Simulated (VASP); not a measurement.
# Ti: density of states

Titanium (Ti), cubic, space group Im3̄m (No. 229), with a = 3.216 Å. Calculated in VASP with the optB86b-vdW functional (14 × 14 × 14 k-points). The cell was relaxed with optB86b-vdW. Zero is the Fermi level.

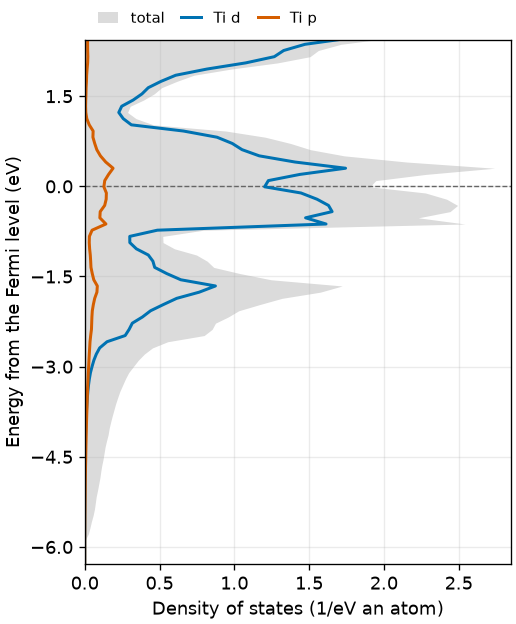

The density of states at the Fermi level is 1.9 per eV and atom; within 0.3 eV of it the states are mostly Ti d (about 65 %). From about −5.8 eV up to zero the filled states follow one another without a break and hold 4 electrons an atom; taken together they are mainly Ti d (about 50 %). The run's other 8 electrons an atom lie deeper. The curves by orbital and the shares of the total count only what lies inside spheres round the atoms; the rest lies between them. Ti usually takes another structure.

The run (VASP, SCF and DOS, optB86b-vdW, Ti, 1 atom, k-mesh 14×14×14, cutoff 400 eV) took 15 s on 2 MPI ranks of Intel Xeon Platinum 8375C at 2.90GHz (Ice Lake), shared host.
